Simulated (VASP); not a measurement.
# A VASP study of LaCr2Si2C (rev-vdW-DF2 + U): structure first, properties next, part 2 of 14

Aim: relax LaCr2Si2C, then compute properties on the relaxed cell. The start is a computed cell from the Materials Project.

VASP 6.6.1, plane waves and PAW; the level of theory is named at each step.

So far: Set-up; Magnetic order: ferromagnetic.

### Step 2. Magnetic order: ferromagnetic (continued)

Level of this step: rev-vdW-DF2, DFT+U (Cr d 4 eV), spin-polarised from a ferromagnetic start; plane waves and PAW (La, Cr_pv, Si, C) (VASP).

From OUTCAR (step 2):

```text
ion  position               nearest neighbor table
   1  0.000  0.000  0.000-   6 2.78   6 2.78   4 3.11   5 3.11   4 3.11   5 3.11   4 3.11   5 3.11
                             4 3.11   5 3.11
   2  0.000  0.500  0.500-   6 2.01   6 2.01   4 2.53   5 2.53   4 2.53   5 2.53   3 2.84   3 2.84
                             3 2.84   3 2.84
   3  0.500  0.000  0.500-   6 2.01   6 2.01   4 2.53   4 2.53   5 2.53   5 2.53   2 2.84   2 2.84
                             2 2.84   2 2.84
   4  0.500  0.500  0.775-   5 2.50   3 2.53   2 2.53   3 2.53   2 2.53   5 3.06   1 3.11   1 3.11
                             1 3.11   1 3.11
   5  0.500  0.500  0.225-   4 2.50   3 2.53   2 2.53   3 2.53   2 2.53   4 3.06   1 3.11   1 3.11
                             1 3.11   1 3.11
   6  0.000  0.000  0.500-   2 2.01   3 2.01   2 2.01   3 2.01   1 2.78   1 2.78

  LATTYP: Found a simple tetragonal cell.
 ALAT       =     4.0207253300
 C/A-ratio  =     1.3825920757

 Subroutine GETGRP returns: Found 16 space group operations
 (whereof 16 operations were pure point group operations)

The static configuration has the point symmetry D_4h.

 Found     30 irreducible k-points:

   k-points           NKPTS =     30   k-points in BZ     NKDIM =     30   number of bands    NBANDS=     36

   dimension x,y,z NGX =    30 NGY =   30 NGZ =   42
   dimension x,y,z NGXF=    60 NGYF=   60 NGZF=   84

   ENCUT  =  520.0 eV  38.22 Ry    6.18 a.u.   7.48  7.48 10.34*2*pi/ulx,y,z

   NELECT =      47.0000    total number of electrons

 k-points in reciprocal lattice and weights: Automatic mesh
   0.00000000  0.00000000  0.00000000       0.007
   0.16666667  0.00000000  0.00000000       0.028
   0.33333333  0.00000000  0.00000000       0.028
   0.50000000  0.00000000  0.00000000       0.014
   0.16666667  0.16666667  0.00000000       0.028
   0.33333333  0.16666667  0.00000000       0.056
   0.50000000  0.16666667  0.00000000       0.028
   0.33333333  0.33333333  0.00000000       0.028
   0.50000000  0.33333333  0.00000000       0.028
[...]
0.50000000  0.33333333  0.50000000       0.028
   0.50000000  0.50000000  0.50000000       0.007

atom =   2  type =  2  l = 2

 onsite density matrix

spin component  1

  0.4171 -0.0000 -0.0000 -0.0000  0.0000
 -0.0000  0.7986  0.0000  0.0000  0.0000
 -0.0000  0.0000  0.7323 -0.0000 -0.0999
 -0.0000  0.0000 -0.0000  0.7735 -0.0000
  0.0000  0.0000 -0.0999 -0.0000  0.6976

spin component  2

  0.1667  0.0000 -0.0000  0.0000 -0.0000
  0.0000  0.0865  0.0000 -0.0000 -0.0000
 -0.0000  0.0000  0.1353  0.0000  0.1217
  0.0000 -0.0000  0.0000  0.1839  0.0000
 -0.0000 -0.0000  0.1217  0.0000  0.2760

 occupancies and eigenvectors

  o =  0.0651  v =  0.0000  0.0000  0.0000  0.0000  0.0000  0.0000  0.0000  0.8661  0.0000 -0.4998      0.0000  0.0000  0.0000  0.0000  0.0000  0.0000  0.0000  0.0000  0.0000  0.0000
  o =  0.0865  v =  0.0000  0.0000  0.0000  0.0000  0.0000  0.0000  1.0000 -0.0000  0.0000  0.0000      0.0000  0.0000  0.0000  0.0000  0.0000  0.0000  0.0000  0.0000  0.0000  0.0000
  o =  0.1667  v =  0.0000  0.0000  0.0000  0.0000  0.0000  1.0000  0.0000  0.0000  0.0000  0.0000      0.0000  0.0000  0.0000  0.0000  0.0000  0.0000  0.0000  0.0000  0.0000  0.0000
  o =  0.1839  v =  0.0000  0.0000  0.0000  0.0000  0.0000  0.0000 -0.0000 -0.0000  1.0000 -0.0000      0.0000  0.0000  0.0000  0.0000  0.0000  0.0000  0.0000  0.0000  0.0000  0.0000
  o =  0.3462  v =  0.0000  0.0000  0.0000  0.0000  0.0000  0.0000 -0.0000 -0.4998 -0.0000 -0.8661      0.0000  0.0000  0.0000  0.0000  0.0000  0.0000  0.0000  0.0000  0.0000  0.0000
  o =  0.4171  v =  1.0000  0.0000  0.0000  0.0000  0.0000  0.0000  0.0000  0.0000  0.0000  0.0000      0.0000  0.0000  0.0000  0.0000  0.0000  0.0000  0.0000  0.0000  0.0000  0.0000
  o =  0.6136  v =  0.0000  0.0000 -0.6437  0.0000 -0.7653  0.0000  0.0000  0.0000  0.0000  0.0000      0.0000  0.0000  0.0000  0.0000  0.0000  0.0000  0.0000  0.0000  0.0000  0.0000
  o =  0.7735  v =  0.0000 -0.0000 -0.0000  1.0000  0.0000  0.0000  0.0000  0.0000  0.0000  0.0000      0.0000  0.0000  0.0000  0.0000  0.0000  0.0000  0.0000  0.0000  0.0000  0.0000
  o =  0.7986  v =  0.0000 -1.0000  0.0000 -0.0000 -0.0000  0.0000  0.0000  0.0000  0.0000  0.0000      0.0000  0.0000  0.0000  0.0000  0.0000  0.0000  0.0000  0.0000  0.0000  0.0000
  o =  0.8163  v =  0.0000 -0.0000 -0.7653 -0.0000  0.6437  0.0000  0.0000  0.0000  0.0000  0.0000      0.0000  0.0000  0.0000  0.0000  0.0000  0.0000  0.0000  0.0000  0.0000  0.0000

atom =   3  type =  2  l = 2

 onsite density matrix

spin component  1

  0.4171 -0.0000 -0.0000 -0.0000  0.0000
 -0.0000  0.7735 -0.0000 -0.0000  0.0000
 -0.0000 -0.0000  0.7323 -0.0000  0.0999
 -0.0000 -0.0000 -0.0000  0.7986  0.0000
  0.0000  0.0000  0.0999  0.0000  0.6976

spin component  2

  0.1667  0.0000 -0.0000 -0.0000  0.0000
  0.0000  0.1839  0.0000  0.0000 -0.0000
 -0.0000  0.0000  0.1353  0.0000 -0.1217
 -0.0000  0.0000  0.0000  0.0865 -0.0000
  0.0000 -0.0000 -0.1217 -0.0000  0.2760

 occupancies and eigenvectors

  o =  0.0651  v =  0.0000  0.0000  0.0000  0.0000  0.0000  0.0000  0.0000  0.8661  0.0000  0.4998      0.0000  0.0000  0.0000  0.0000  0.0000  0.0000  0.0000  0.0000  0.0000  0.0000
  o =  0.0865  v =  0.0000  0.0000  0.0000  0.0000  0.0000  0.0000  0.0000 -0.0000  1.0000 -0.0000      0.0000  0.0000  0.0000  0.0000  0.0000  0.0000  0.0000  0.0000  0.0000  0.0000
  o =  0.1667  v =  0.0000  0.0000  0.0000  0.0000  0.0000  1.0000  0.0000  0.0000  0.0000  0.0000      0.0000  0.0000  0.0000  0.0000  0.0000  0.0000  0.0000  0.0000  0.0000  0.0000
  o =  0.1839  v =  0.0000  0.0000  0.0000  0.0000  0.0000  0.0000  1.0000 -0.0000 -0.0000  0.0000      0.0000  0.0000  0.0000  0.0000  0.0000  0.0000  0.0000  0.0000  0.0000  0.0000
  o =  0.3462  v =  0.0000  0.0000  0.0000  0.0000  0.0000  0.0000  0.0000 -0.4998  0.0000  0.8661      0.0000  0.0000  0.0000  0.0000  0.0000  0.0000  0.0000  0.0000  0.0000  0.0000
  o =  0.4171  v =  1.0000  0.0000  0.0000  0.0000  0.0000  0.0000  0.0000  0.0000  0.0000  0.0000      0.0000  0.0000  0.0000  0.0000  0.0000  0.0000  0.0000  0.0000  0.0000  0.0000
  o =  0.6136  v =  0.0000  0.0000 -0.6437 -0.0000  0.7653  0.0000  0.0000  0.0000  0.0000  0.0000      0.0000  0.0000  0.0000  0.0000  0.0000  0.0000  0.0000  0.0000  0.0000  0.0000
  o =  0.7735  v =  0.0000  1.0000 -0.0000  0.0000 -0.0000  0.0000  0.0000  0.0000  0.0000  0.0000      0.0000  0.0000  0.0000  0.0000  0.0000  0.0000  0.0000  0.0000  0.0000  0.0000
  o =  0.7986  v =  0.0000 -0.0000  0.0000  1.0000  0.0000  0.0000  0.0000  0.0000  0.0000  0.0000      0.0000  0.0000  0.0000  0.0000  0.0000  0.0000  0.0000  0.0000  0.0000  0.0000
  o =  0.8163  v =  0.0000  0.0000  0.7653 -0.0000  0.6437  0.0000  0.0000  0.0000  0.0000  0.0000      0.0000  0.0000  0.0000  0.0000  0.0000  0.0000  0.0000  0.0000  0.0000  0.0000

 average (electrostatic) potential at core
       1 -93.2480       2 -66.7764       3 -66.7764       4 -79.3993       5 -79.3993
       6 -44.9862

 E-fermi :   9.8859

 spin component 1
 k-point     1 :       0.0000    0.0000    0.0000
  band No.  band energies     occupation
    ...
     21       7.3345      1.00000
     22       7.5242      1.00000
     23       7.5242      1.00000
     24       8.1880      1.00000
     25       9.2622      1.00000
     26      10.1342      0.00000
     27      10.2437      0.00000
     28      10.2437      0.00000
     29      10.3826      0.00000
     30      11.9149      0.00000
    ...

 k-point     2 :       0.1667    0.0000    0.0000
  band No.  band energies     occupation
    ...
     22       7.3952      1.00000
     23       7.5284      1.00000
     24       7.7234      1.00000
     25       9.6943      1.00000
     26       9.7879      0.99722
     27      10.0584      0.00000
     28      10.5580      0.00000
     29      10.5965      0.00000
     30      10.8916      0.00000
     31      12.0228      0.00000
    ...

 k-point     3 :       0.3333    0.0000    0.0000
  band No.  band energies     occupation
    ...
     23       7.4756      1.00000
     24       7.8876      1.00000
     25       9.2527      1.00000
     26       9.6971      1.00000
     27       9.8658      0.71538
     28      10.5635      0.00000
     29      10.9958      0.00000
     30      11.5628      0.00000
     31      12.0477      0.00000
     32      12.6858      0.00000
    ...

 k-point     4 :       0.5000    0.0000    0.0000
  band No.  band energies     occupation
    ...
     23       7.5384      1.00000
     24       8.2264      1.00000
     25       9.0709      1.00000
     26       9.4418      1.00000
     27       9.5085      1.00000
     28      10.9542      0.00000
     29      11.2052      0.00000
     30      12.0574      0.00000
     31      12.1602      0.00000
     32      12.6808      0.00000
    ...

 k-point     5 :       0.1667    0.1667    0.0000
  band No.  band energies     occupation
    ...
     21       7.3076      1.00000
     22       7.4584      1.00000
     23       7.5074      1.00000
     24       7.5876      1.00000
     25       9.0628      1.00000
     26      10.0104      0.00022
     27      10.2120      0.00000
     28      10.3159      0.00000
     29      11.0324      0.00000
     30      11.2792      0.00000
    ...

 k-point     6 :       0.3333    0.1667    0.0000
  band No.  band energies     occupation
    ...
     22       7.1426      1.00000
     23       7.4685      1.00000
     24       7.8290      1.00000
     25       9.1640      1.00000
     26       9.4562      1.00000
     27      10.0676      0.00000
     28      10.6580      0.00000
     29      11.2350      0.00000
     30      11.6925      0.00000
     31      11.8428      0.00000
    ...

Total vdW correction in eV:      5.8421262

  Total        4.3935542      4.3935542      2.1023304      0.0000000      0.0000000      0.0000000
  in kB       78.3284060     78.3284060     37.4804049      0.0000000      0.0000000      0.0000000
  external PRESSURE =      64.7124056 kB  Pullay stress =       0.0000000 kB

  energy-cutoff  :      520.00
  volume of cell :       89.87
      direct lattice vectors                 reciprocal lattice vectors
     4.020725330  0.000000000  0.000000000     0.248711344  0.000000000  0.000000000
     0.000000000  4.020725330  0.000000000     0.000000000  0.248711344  0.000000000
     0.000000000  0.000000000  5.559022980     0.000000000  0.000000000  0.179887726

 POSITION                                       TOTAL-FORCE (eV/Angst)
 -----------------------------------------------------------------------------------
      0.00000      0.00000      0.00000        -0.000000     -0.000000      0.000000
      0.00000      2.01036      2.77951        -0.000000     -0.000000      0.000000
      2.01036      0.00000      2.77951        -0.000000     -0.000000      0.000000
      2.01036      2.01036      4.30993         0.000000      0.000000      0.798653
      2.01036      2.01036      1.24910         0.000000     -0.000000     -0.798653
      0.00000      0.00000      2.77951        -0.000000     -0.000000      0.000000
 -----------------------------------------------------------------------------------
    total drift:                                0.000000     -0.000000      0.000000

  FREE ENERGIE OF THE ION-ELECTRON SYSTEM (eV)
  ---------------------------------------------------
  free  energy   TOTEN  =       -28.9290989840 eV

  energy  without entropy=      -28.9275545970  energy(sigma->0) =      -28.92832679

Total vdW correction in eV:      5.8421014

 total charge
# of ion       s       p       d       f       tot
--------------------------------------------------
    1        2.009   5.649   0.840   0.172   8.671
    2        0.324   6.385   4.233   0.000  10.943
    3        0.324   6.385   4.233   0.000  10.943
    4        0.773   0.923   0.000   0.000   1.696
    5        0.773   0.923   0.000   0.000   1.696
    6        0.899   1.481   0.000   0.000   2.379
--------------------------------------------------
tot          5.103  21.746   9.307   0.172  36.327

 magnetization (x)
# of ion       s       p       d       f       tot
--------------------------------------------------
    1       -0.002  -0.006   0.025  -0.022  -0.005
    2        0.008   0.020   2.563   0.000   2.591
    3        0.008   0.020   2.563   0.000   2.591
    4       -0.032  -0.112   0.000   0.000  -0.144
    5       -0.032  -0.112   0.000   0.000  -0.144
    6       -0.033  -0.278   0.000   0.000  -0.311
--------------------------------------------------
tot         -0.082  -0.468   5.151  -0.022   4.579

[... 6 further parts left out ...]
```

The k-mesh is coarse for a metal. A U on the itinerant d states of such a compound is hard to justify; it moves the bands at the Fermi level and favours large moments. The PAW data sets were made with PBE, which is usual practice but a small mismatch for other functionals. At this level the cell is under a pressure of 6.5 GPa, so at these settings it is away from equilibrium.

This step gave:

```
SCF cycles                                        : 21
electrons                                         : 47
bands                                             : 36
irreducible k-points                              : 30
symmetry operations                               : 16
free energy (TOTEN)                               : -28.93 eV
energy at zero smearing                           : -28.93 eV
Fermi energy                                      : 9.886 eV
pressure                                          : 6.471 GPa
moment of the cell, from the last line of the log : 4.518 μB
metallic                                          : yes
```

Spin moment in the PAW sphere by atom:

| atom | spin moment in the PAW sphere (μB) |
| --- | --- |
| La1 | -0.01 |
| Cr2 | 2.59 |
| Cr3 | 2.59 |
| Si4 | -0.14 |
| Si5 | -0.14 |
| C6 | -0.31 |

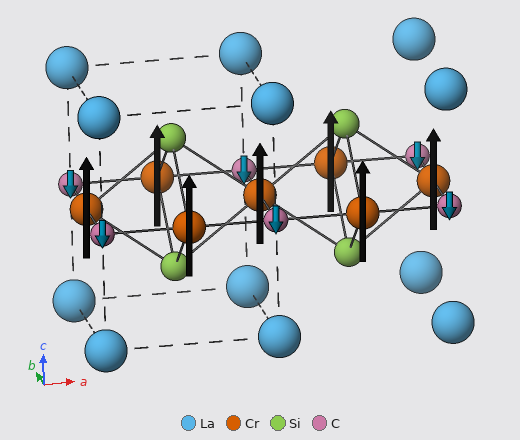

Spin moment in the PAW sphere as arrows, the longest 2.59 μB. Up and down stand for the sign. Arrows give size and sign along the axis of quantisation, drawn up and down the page. Each arrow also spans its atom, so small moments look longer than they are. The two directions have two colours. 2×1×1 cells are drawn. Some periodic images of atoms are drawn too.

Force by atom:

| atom | x (eV/Å) | y (eV/Å) | z (eV/Å) | size |
| --- | --- | --- | --- | --- |
| La1 | 0.000 | 0.000 | 0.000 | 0.000 |
| Cr2 | 0.000 | 0.000 | 0.000 | 0.000 |
| Cr3 | 0.000 | 0.000 | 0.000 | 0.000 |
| Si4 | 0.000 | 0.000 | 0.799 | 0.799 |
| Si5 | 0.000 | 0.000 | -0.799 | 0.799 |
| C6 | 0.000 | 0.000 | 0.000 | 0.000 |

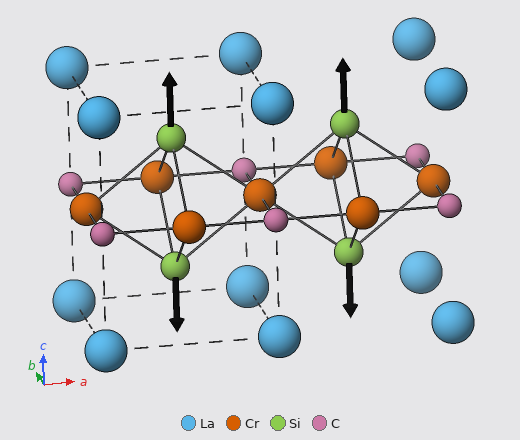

Force as arrows, the longest 0.799 eV/Å. 2×1×1 cells are drawn. Some periodic images of atoms are drawn too.

The run ends ferromagnetic with a largest moment of 2.59 μB, and the mesh shows no gap.

Wall times in the study that this comes from, which may hold more runs than are used here (VASP, rev-vdW-DF2+U, spin-polarised, LaCr2Si2C, cutoff 520 eV), all on 8 MPI ranks of AMD EPYC 7R43 (Zen 3), shared host:

| run | atoms | k-mesh | runs | wall time |
| --- | --- | --- | --- | --- |
| SCF | 6 | 6×6×4 | 10 | 1.9 to 4.7 min each |
| SCF | 12 | 6×6×2 | 1 | 7.2 min |
| SCF | 12 | 6×6×6 | 1 | 18 min |
| SCF | 12 | 6×6×4 | 1 | 16 min |
| cell relaxation | 6 | 6×6×4 | 2 | 5.6 to 19 min each |
| SCF and bands | 6 | 6×6×4 | 1 | 6.4 min |
| SCF and DOS | 6 | 8×8×6 | 1 | 5.3 min |

[end of part 2 of 14]

[Lines on the potential files, build, host, timing and source positions are cut from VASP's logs without a mark.]

[Logs are printed without paths, hosts, clocks, repeated set-up lines and the standing remarks that a program may print on its own settings, such as how far it seeks lower states.]

[Hosts, paths, dates, database ids (printed as entryN), source tags and the programs' standing remarks are cut or masked in the printed files.]

[A measured line is paired with the nearest computed mode of its activity, which favours agreement.]

[In band tables of VASP the shares of atoms and orbitals are scaled to a sum of 1 inside the atoms' spheres.]
